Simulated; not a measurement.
## LiO2 (Fm-3m): thermal expansion from first principles

Aim: the lattice, expansion, heat capacity and bulk modulus of LiO2 as it warms.

Main program and level: unnamed code; DFT PBE, scalar-relativistic, plane waves, PAW.

## Step 1: The structure

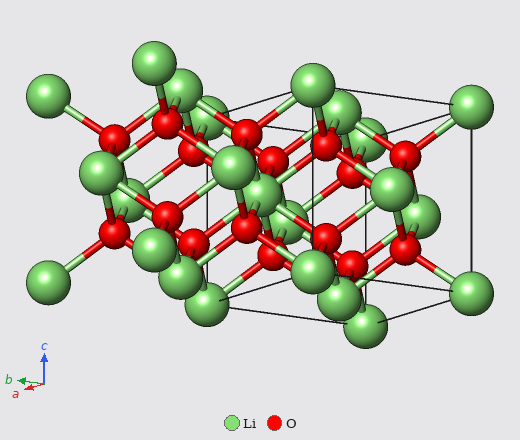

The starting structure, seen from a free direction (lithium green, oxygen red). 1×2×1 cells are drawn. This picture shows the conventional cell, with its axes. Some periodic images of atoms are drawn too.

## Step 2: A first coarse run

Before spending time, one coarse run tells the gap and the pressure of the starting cell.

The input, input.yaml:

```yaml
crystal:
  lattice:
    - [0.0, 2.3445, 2.3445]
    - [2.3445, 0.0, 2.3445]
    - [2.3445, 2.3445, 0.0]
  atoms:
    - { symbol: Li, position: [0.0, 0.0, 0.0] }
    - { symbol: O, position: [0.25, 0.25, 0.25] }
    - { symbol: O, position: [0.75, 0.75, 0.75] }
kpoints:
  mp_grid: { grid: [6, 6, 6] }
hamiltonian:
  xc: pbe
scf:
  occupations: { method: gaussian, width: 0.1 }
output:
  forces: true
  stress: true
  eigenvalues: true
```

Started as:

```
$ dft run input.yaml --threads 4 --pin off --max-ram 8192MiB --backend cpu --events-out ev --progress --plain --runs-dir out
```

Numbers of over 12 decimals in the logs are rounded to 6 here.

Log:

```text
Engine: dft, aarch64-unknown-linux-gnu
Pseudopotentials: kind: paw
Pseudopotential: Li, paw, valence charge 3, recommended cutoff 420 eV (normal), Li.paw
Pseudopotential: O, paw, valence charge 6, recommended cutoff 420 eV (normal), O.paw
Functional definition: PBE
  parameter kappa = 0.804
  parameter beta = 0.066725
  exchange = pbe_x(kappa = kappa, mu = beta*pi^2/3)
  correlation = pbe_c(beta = beta)
Crystal: 3 atoms, lattice volume = 25.774 Å³
Basis set: ecut = 420 eV, 531 PW (Γ), exchange–correlation on 48×48×48 points (8 copies of the dense FFT grid, shifted against one another)
Bands: 12, of which v1, the nominal top of the filled ones, is band 8 counted from 1 (7 counted from 0)
Symmetry: 48 space group operations
Space group: Fm-3m (ITA 225), of the structure as read, at distance tolerance 3.0e-5 Å
k-points: 16 of 216
Non-local potential: Li, projectors of the file, l = 0: 3, l = 1: 2, l = 2: 1
Non-local potential: O, projectors of the file, l = 0: 2, l = 1: 2, l = 2: 1
PAW form: soft (Blöchl's): semilocal exchange-correlation on the pseudo side does not see the compensation charge
PAW one-centre angular grid: Li, 110 points (default); XC on 64 Gauss nodes
PAW one-centre angular grid: O, 110 points (default); XC on 64 Gauss nodes
Initial density: superposition of atomic densities (neutral atoms: chi_scale 0, normalization atom), corrected by the library's trained network
Initial wavefunctions: pseudopotential atomic-orbital guess
Functional: x = pbe(κ = 0.804, μ = 0.219515), c = pbe(β = 0.066725)
SCF iter   1: F=—  HF=-1334.478429 eV  |F-HF|=—  |Δ(HF+E_count)|=         —  Δρ=1.14e-3  dr2=9.62e-5  ethr=1.77e-3  ⟨swp⟩=4.9  Hψ=958  notcnv=0
preconditioner: auto → LDOS  [insulator: Δε(μ)=0.192 eV  Ē_g=17.028 eV  σ=0.100 eV  W_gap=0.78  n_scr=8 (ndim 8)  ℏωp=26.4 eV  f_vac=0.015  D(μ)=1.98/eV (n_scr^D=14)  ε∞_Penn≈3.4  β→1.0]
SCF iter   2: F=—  HF=-1334.478507 eV  |F-HF|=—  |Δ(HF+E_count)|=   7.81e-5  Δρ=6.74e-4  dr2=7.75e-5  ethr=6.41e-7  ⟨swp⟩=2.0  Hψ=443  notcnv=0
SCF iter   3: F=—  HF=-1334.478487 eV  |F-HF|=—  |Δ(HF+E_count)|=   2.08e-5  Δρ=2.58e-4  dr2=1.37e-5  ethr=5.17e-7  ⟨swp⟩=2.4  Hψ=283  notcnv=0
iter 4 did not close the SCF: its close was put off for the readings that it lacked (scf_convergence_deferred on its scf_iter line)
SCF iter   4: F=-1334.478484 eV  HF=-1334.478484 eV  |F-HF|=1.32e-7  |Δ(HF+E_count)|=   2.32e-6  Δρ=2.80e-5  dr2=5.43e-8  ethr=9.15e-8  ⟨swp⟩=2.2  Hψ=276  notcnv=0
iter 5 did not close the SCF: its close was put off for the readings that it lacked (scf_convergence_deferred on its scf_iter line)
SCF iter   5: F=-1334.478484 eV  HF=-1334.478484 eV  |F-HF|=1.48e-9  |Δ(HF+E_count)|=   1.55e-7  Δρ=2.54e-6  dr2=4.73e-10  ethr=3.62e-10  ⟨swp⟩=2.0  Hψ=307  notcnv=0
SCF iter   6: F=-1334.478484 eV  HF=-1334.478484 eV  |F-HF|=6.43e-11  |Δ(HF+E_count)|=   1.71e-9  Δρ=8.15e-7  dr2=1.28e-10  ethr=3.16e-12  ⟨swp⟩=1.6  Hψ=621  notcnv=0
SCF 1 converged in 6 iterations: F = -1334.478484 eV  dr2 = 1.28e-10
  greatest PAW one-centre occupation: 1.000 electrons in one spin orbital (limit 2), on the Li atom at site 0 (counted from 0), in its partial waves of l = 0
SCF converged after 6 iterations
Free energy (F): -1334.478484 eV
Harris-Foulkes:  -1334.478484 eV  (|F-HF|=6.43e-11)
Internal energy: -1334.468595 eV  (E = F + TS)
E sigma→0 (E₀):  -1334.473540 eV
Entropy (-TS):   -0.009890 eV (-3.297 meV/atom)
Fermi energy:    2.865996 eV
--- Per-component energies (eV) ---
  E_band       = -128.632323
  E_kinetic    = 360.290677
  E_local      = -706.433384  (includes V_loc(G=0)·N_el)
  E_nonlocal   = 64.343656
  E_hartree    = 215.293155
  E_xc         = -154.924684
  E_vxc        = -197.515676  (∫ρ·V_xc dr)
  E_paw        = -333.677542  (= ΣΔE_a)
  E_vpaw       = -79.908687  (= ΣTr[D̂ρ^β])
  E_aug_tail   = 0.004578  (compensation charges beyond the density's cutoff)
  E_ewald      = -779.365051
  E_smearing   = -0.009890  (= −TS)
  E_closure    = -0.000000  (closes the sum)
  Σ components = -1334.478484   (vs F -1334.478484, Δ=0.00e0)
--- Forces (eV/Å), atoms counted from 1 ---
  atom   1  Li    -0.00000000    -0.00000000    -0.00000000
  atom   2  O     -0.00000000    -0.00000000    -0.00000000
  atom   3  O     -0.00000000     0.00000000     0.00000000
  max |Σ_I F_I| component: 2.89e-18 eV/Å
--- Stress (GPa, compression-positive) ---
       -2.959708       0.000000       0.000000
       -0.000000      -2.959708      -0.000000
       -0.000000       0.000000      -2.959708
  P = ⅓ Tr σ = -2.9597 GPa (-29.597 kbar)
--- Band table (eV; the first three rows and the last of 16) ---
  k-point 0: bands = [... 4 lower, 0.3720, 0.3720, 3.0208, 3.0208, 3.0208, 14.0470, 16.8015, 16.8015]
  k-point 1: bands = [... 4 lower, 0.4539, 0.4539, 2.6669, 2.7275, 2.7275, 14.3781, 17.4165, 17.4165]
  k-point 2: bands = [... 4 lower, 0.7367, 0.7367, 1.8377, 2.0378, 2.0378, 15.4898, 18.9322, 18.9322]
  k-point 15: bands = [... 4 lower, -1.1505, 0.0866, 2.3670, 3.7655, 4.0029, 16.5399, 18.3402, 20.3194]
```

It took 0.81 s on 4 threads of Arm Neoverse V1, shared host; peak memory 0.25 GiB; 1.2 s of CPU time.

Reading the cycles: dr2 is the Hartree energy of the density residual (eV), the measure of convergence; HF is the Harris–Foulkes estimate of the energy, which meets the free energy F at convergence.

This run has no spin polarisation although its electron count is odd.

Numbers from this step:

```yaml
pressure: -2.960 GPa
volume_per_atom: 8.591 Å³
gap_on_the_k_mesh: 0 eV
```

The start is under -3.0 GPa at this level and looks like a metal on this mesh.

## Step 3: Relaxation

The vibrations must be taken about the equilibrium of this functional, not about the starting cell, so the structure is relaxed.

Changes to input.yaml since step 2:

```diff
@@ -10,3 +10,3 @@
 kpoints:
-  mp_grid: { grid: [6, 6, 6] }
+  mp_grid: { grid: [16, 16, 16] }
 hamiltonian:
@@ -19 +19,6 @@
   eigenvalues: true
+relax:
+  adjacent_minimum: "off"
+  f_tol: 0.005
+  max_steps: 80
+  cell: { stress_tol: 0.05 }
```

Log:

```text
[...]
Crystal: 3 atoms, lattice volume = 25.774 Å³
Basis set: ecut = 420 eV, 531 PW (Γ), exchange–correlation on 48×48×48 points (8 copies of the dense FFT grid, shifted against one another)
Bands: 12, of which v1, the nominal top of the filled ones, is band 8 counted from 1 (7 counted from 0)
Symmetry: 48 space group operations
[...]
k-points: 145 of 4096
[...]
SCF iter   1: F=—  HF=-1334.477354 eV  |F-HF|=—  |Δ(HF+E_count)|=         —  Δρ=1.11e-3  dr2=8.34e-5  ethr=1.77e-3  ⟨swp⟩=4.9  Hψ=8600  notcnv=0
[...]
SCF iter   6: F=-1334.477463 eV  HF=-1334.477463 eV  |F-HF|=7.59e-11  |Δ(HF+E_count)|=   1.00e-9  Δρ=9.58e-7  dr2=1.73e-10  ethr=8.87e-12  ⟨swp⟩=1.7  Hψ=5404  notcnv=0
SCF 1 converged in 6 iterations: F = -1334.477463 eV  dr2 = 1.73e-10
[...]
relax step   1: F+E_penalty+E_count = -1334.47746308 eV  Δ(F+E_penalty+E_count) = +0.000e0 eV  max|allowed force component| = 7.710e-19 eV/Å  Δτ_max = 0.0000 Å  P = -2.846 GPa  Ω = 25.774 Å³  (6 SCF iters, dr2 threshold 1.00e-7 eV, accepted)
Crystal: 3 atoms, lattice volume = 25.443 Å³
[...]
iter 1 solved again at ethr=7.72e-7 eV; its pass at ethr=3.10e-3 eV (dr2=1.16e-4 eV) is discarded
[...]
SCF iter   3: F=-1334.484086 eV  HF=-1334.484086 eV  |F-HF|=1.01e-7  |Δ(HF+E_count)|=   2.05e-6  Δρ=3.85e-5  dr2=2.63e-7  ethr=2.00e-9  ⟨swp⟩=5.7  Hψ=8087  notcnv=0
SCF 2 converged in 3 iterations: F = -1334.484086 eV  dr2 = 2.63e-7
relax step   2: F+E_penalty+E_count = -1334.48408634 eV  Δ(F+E_penalty+E_count) = -6.623e-3 eV  max|allowed force component| = 1.311e-17 eV/Å  Δτ_max = 0.0000 Å  P = -1.654 GPa  Ω = 25.443 Å³  energy of the carried Pulay correction = +1.968e-3 eV  (3 SCF iters, dr2 threshold 3.00e-7 eV, accepted)
Crystal: 3 atoms, lattice volume = 24.998 Å³
[...]
SCF iter   4: F=-1334.489001 eV  HF=-1334.489001 eV  |F-HF|=9.44e-9  |Δ(HF+E_count)|=   9.39e-9  Δρ=8.97e-6  dr2=9.12e-9  ethr=2.00e-9  ⟨swp⟩=5.0  Hψ=7595  notcnv=0
SCF 3 converged in 4 iterations: F = -1334.489001 eV  dr2 = 9.12e-9
relax step   3: F+E_penalty+E_count = -1334.48900142 eV  Δ(F+E_penalty+E_count) = -4.915e-3 eV  max|allowed force component| = 1.523e-17 eV/Å  Δτ_max = 0.0000 Å  P = +0.072 GPa  Ω = 24.998 Å³  energy of the carried Pulay correction = +4.656e-3 eV  (4 SCF iters, dr2 threshold 3.00e-7 eV, accepted)
[...]
relax step   4: F+E_penalty+E_count = -1334.48889479 eV  Δ(F+E_penalty+E_count) = +1.066e-4 eV  max|allowed force component| = 1.831e-17 eV/Å  Δτ_max = 0.0000 Å  P = -0.001 GPa  Ω = 25.016 Å³  energy of the carried Pulay correction = +4.545e-3 eV  (3 SCF iters, dr2 threshold 1.28e-8 eV, accepted)
[...]
relax step   5: F+E_penalty+E_count = -1334.48483962 eV  Δ(F+E_penalty+E_count) = +4.055e-3 eV  max|allowed force component| = 1.831e-17 eV/Å  Δτ_max = 0.0000 Å  P = -0.263 GPa  Ω = 25.016 Å³  stress off target by 2.63e-1 GPa  SCF on the basis re-selected at this cell (its energy is not comparable with the rows above)  (5 SCF iters)
[...]
relax step   6: F+E_penalty+E_count = -1334.48530924 eV  Δ(F+E_penalty+E_count) = -4.696e-4 eV  max|allowed force component| = 1.735e-17 eV/Å  Δτ_max = 0.0000 Å  P = -0.004 GPa  Ω = 24.950 Å³  energy of the carried Pulay correction = +4.149e-4 eV  (3 SCF iters, dr2 threshold 1.73e-7 eV, accepted)
[...]
SCF iter   1: F=—  HF=-1334.484774 eV  |F-HF|=—  |Δ(HF+E_count)|=         —  Δρ=2.47e-5  dr2=2.18e-8  ethr=3.50e-7  ⟨swp⟩=2.0  Hψ=12602  notcnv=0
eigensolver tolerance schedule: the retry pair's looser diagonalisation over-reported the residual by 2405.75 of it (diagonalisation noise at 0.37 of the residual, at the tolerance the schedule requests for it); recorded, not acted on — ethr = c·dr2/N_el stays at c = 1.0e-1
[...]
SCF iter   2: F=—  HF=-1334.484960 eV  |F-HF|=—  |Δ(HF+E_count)|=   1.86e-4  Δρ=1.00e-5  dr2=1.41e-8  ethr=1.45e-10  ⟨swp⟩=2.0  Hψ=2887  notcnv=0
[...]
SCF iter   4: F=-1334.484960 eV  HF=-1334.484960 eV  |F-HF|=1.28e-10  |Δ(HF+E_count)|=  2.21e-10  Δρ=6.50e-7  dr2=1.96e-11  ethr=1.00e-12  ⟨swp⟩=3.7  Hψ=7702  notcnv=0
SCF 7 converged in 4 iterations: F = -1334.484960 eV  dr2 = 1.96e-11
relax step   7: F+E_penalty+E_count = -1334.48496021 eV  Δ(F+E_penalty+E_count) = +3.490e-4 eV  max|allowed force component| = 1.677e-17 eV/Å  Δτ_max = 0.0000 Å  P = -0.017 GPa  Ω = 24.950 Å³  stress off target by 1.67e-2 GPa  SCF on the basis re-selected at this cell (its energy is not comparable with the rows above)  (4 SCF iters)
[...]
SCF converged after 4 iterations
Free energy (F): -1334.484960 eV
[...]
Internal energy: -1334.472797 eV  (E = F + TS)
E sigma→0 (E₀):  -1334.478878 eV
Entropy (-TS):   -0.012163 eV (-4.054 meV/atom)
Fermi energy:    3.222837 eV
[...]
--- Stress (GPa, compression-positive) ---
       -0.016744      -0.000000      -0.000000
       -0.000000      -0.016744       0.000000
       -0.000000       0.000000      -0.016744
  P = ⅓ Tr σ = -0.0167 GPa (-0.167 kbar)
--- Band table (eV; the first three rows and the last of 145) ---
  k-point 0: bands = [... 4 lower, 0.6300, 0.6300, 3.3918, 3.3918, 3.3918, 14.7166, 17.2501, 17.2501]
  k-point 1: bands = [... 4 lower, 0.6416, 0.6416, 3.3393, 3.3458, 3.3458, 14.7385, 17.3430, 17.3430]
  k-point 2: bands = [... 4 lower, 0.6766, 0.6766, 3.1855, 3.2131, 3.2131, 14.8462, 17.6158, 17.6158]
  k-point 144: bands = [... 4 lower, -1.0139, 1.4922, 1.4922, 4.2751, 4.3196, 17.2909, 20.0081, 20.0081]
--- Relaxed structure (5 steps of the walk, 5 accepted, 2 SCFs on fresh bases) ---
  F+E_penalty+E_count = -1334.48496021 eV   max|allowed force component| = 1.677e-17 eV/Å   (the final SCF, on the basis selected at the relaxed cell)
  cell:  # Å, volume = 24.9503 Å³
    - [0, 2.319254, 2.319254]
    - [2.319254, 0, 2.319254]
    - [2.319254, 2.319254, 0]
  atoms:
    - { symbol: Li, position: [0, 0, 0] }
    - { symbol: O, position: [0.25, 0.25, 0.25] }
    - { symbol: O, position: [0.75, 0.75, 0.75] }
```

It took 5.7 s on 4 threads; peak memory 0.35 GiB.

Relaxation path:

| step | energy less that of the first step (eV) | largest force component (eV/Å) | pressure (GPa) | volume (Å³) |
| --- | --- | --- | --- | --- |
| 1 | 0.0000 | 0.0000 | -2.85 | 25.77 |
| 2 | -0.0066 | 0.0000 | -1.65 | 25.44 |
| 3 | -0.0115 | 0.0000 | 0.07 | 25.00 |
| 4 | -0.0114 | 0.0000 | 0.00 | 25.02 |
| 5* | -0.0074 | 0.0000 | -0.26 | 25.02 |
| 6 | -0.0078 | 0.0000 | 0.00 | 24.95 |
| 7* | -0.0075 | 0.0000 | -0.02 | 24.95 |

Relaxation steps marked * repeat the geometry before them on a plane-wave basis chosen anew for their cell, so energy and pressure can jump there.

Forces are held to the 48 operations that the run works with; a distortion that breaks them can't arise in this run.

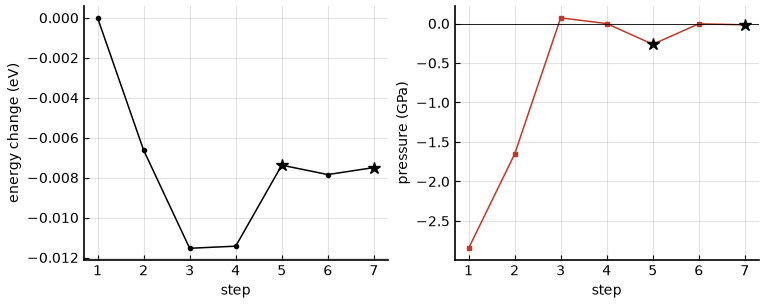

Energy and pressure along the relaxation. Stars mark steps on a basis chosen anew.

| conventional cell, symmetrised | before | after | change |
| --- | --- | --- | --- |
| a (Å) | 4.689 | 4.639 | -1.1 % |
| b (Å) | 4.689 | 4.639 | -1.1 % |
| c (Å) | 4.689 | 4.639 | -1.1 % |
| volume (Å³/atom) | 8.59 | 8.32 | -3.2 % |

Final coordinates:

```xyz
3
Lattice="0.0000 2.3193 2.3193 2.3193 0.0000 2.3193 2.3193 2.3193 0.0000" Properties=species:S:1:pos:R:3 pbc="T T T"
Li    0.0000    0.0000    0.0000
O     1.1596    1.1596    1.1596
O     3.4789    3.4789    3.4789
```

Numbers from this step:

```yaml
pressure: -0.01674 GPa
volume_per_atom: 8.317 Å³
```

The relaxation ends with a pressure of -0.02 GPa.

## Step 4: Relaxing to small residual forces and stress

The relaxation is repeated with tighter thresholds on force and stress, since phonons are sensitive to what is left; a change of mesh or smearing in the input moves the cell too.

input.yaml, the sections that differ from step 3:

```yaml
crystal:
  lattice:
    - [0.0, 2.3192542384, 2.3192542384]
    - [2.3192542384, 0.0, 2.3192542384]
    - [2.3192542384, 2.3192542384, 0.0]
  atoms:
    - { symbol: Li, position: [0.0, 0.0, 0.0] }
    - { symbol: O, position: [0.25, 0.25, 0.25] }
    - { symbol: O, position: [0.75, 0.75, 0.75] }
scf:
  occupations: { method: methfessel_paxton, width: 0.15 }
relax:
  adjacent_minimum: "off"
  f_tol: 0.001
  max_steps: 60
  cell: { stress_tol: 0.01 }
# kpoints, hamiltonian, output: as in step 3
```

Log:

```text
[...]
Crystal: 3 atoms, lattice volume = 24.950 Å³
Basis set: ecut = 420 eV, 531 PW (Γ), exchange–correlation on 48×48×48 points (8 copies of the dense FFT grid, shifted against one another)
Bands: 12, of which v1, the nominal top of the filled ones, is band 8 counted from 1 (7 counted from 0)
Symmetry: 48 space group operations
[...]
k-points: 145 of 4096
[...]
k-point 144: bands = [... 4 lower, -1.0106, 1.4971, 1.4971, 4.2821, 4.3266, 17.2995, 20.0208, 20.0208]
--- Relaxed structure (3 steps of the walk, 3 accepted, 1 SCFs on fresh bases) ---
[...]
cell:  # Å, volume = 24.9354 Å³
    - [0, 2.318794, 2.318794]
    - [2.318794, 0, 2.318794]
    - [2.318794, 2.318794, 0]
  atoms:
    - { symbol: Li, position: [0, 0, 0] }
    - { symbol: O, position: [0.25, 0.25, 0.25] }
    - { symbol: O, position: [0.75, 0.75, 0.75] }
[key lines of the parts left out:]
SCF converged after 6 iterations
Free energy (F): -1334.479208 eV
Fermi energy:    3.231195 eV
P = ⅓ Tr σ = -0.0050 GPa (-0.050 kbar)
```

Wall time 3.8 s (4 threads); peak memory 0.35 GiB.

Little changed from the start: no atom moved by 0.005 Å and no cell edge by 0.1 %.

This step gave:

- pressure: -0.004953 GPa
- volume per atom: 8.312 Å³

The residual pressure is -0.0050 GPa, small enough for phonons.

(Part 1 of 2 ends here.)

[Logs are printed without paths, hosts, clocks, repeated set-up lines and the standing remarks that a program may print on its own settings, such as how far it seeks lower states.]

[Hosts, paths, dates, database ids (printed as entryN), source tags and the programs' standing remarks are cut or masked in the printed files.]

[A step with changed settings may run another functional than the one named; its input shows which.]
